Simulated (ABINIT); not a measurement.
# AlN: zero-point motion and the gap

AlN (space group Fm3̄m, No. 225), a = 4.004 Å. The shift comes from the electron–phonon self-energy, computed by ABINIT with LDA and summed on 32 × 32 × 32 phonon wavevectors, taken at the Kohn–Sham energies.

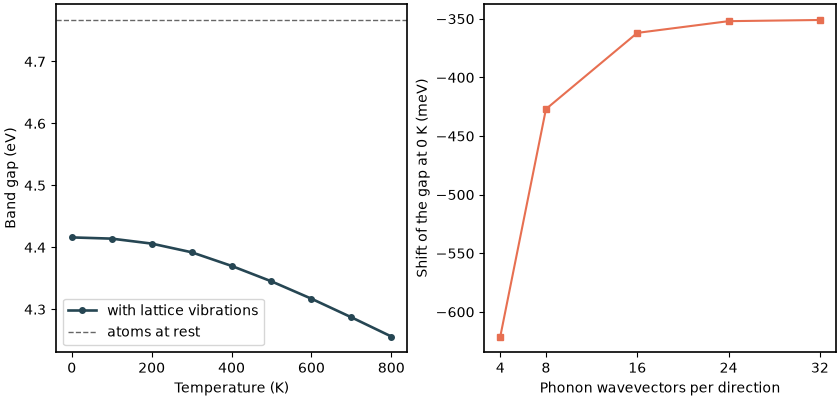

Zero-point motion lowers the gap by 351 meV. At 300 K the shift is −375 meV. The right panel follows the shift at 0 K from −621 meV on the coarsest mesh of phonon wavevectors to −351 meV on the finest. Above about 500 K the curve is nearly straight, with a slope of −0.30 meV/K. At the band edges the quasiparticle weight is as low as 0.62, so this simple sum is rough here. Thermal expansion is left out, and the gap of the resting crystal, 4.77 eV, is that of LDA, which is too small as a rule. This is not the usual form of AlN, which has the space group P6₃mc.

Measured cost of this study's runs, whether or not they are used above (ABINIT, LDA, AlN, 2 atoms, cutoff 42 Ha, q-mesh 4×4×4), all on 5 MPI ranks of Intel Xeon at 2.80GHz (Skylake/Cascade Lake), shared host:

| run | k-mesh | dense mesh | wall time |
| --- | --- | --- | --- |
| phonons and first-order potentials by linear response | 8×8×8 | – | 14 min |
| electron-phonon self-energy | 32×32×32 | 32×32×32 | 2.7 min |

Each time is that of one step. Some steps read the files of earlier runs, which need not all be listed here.
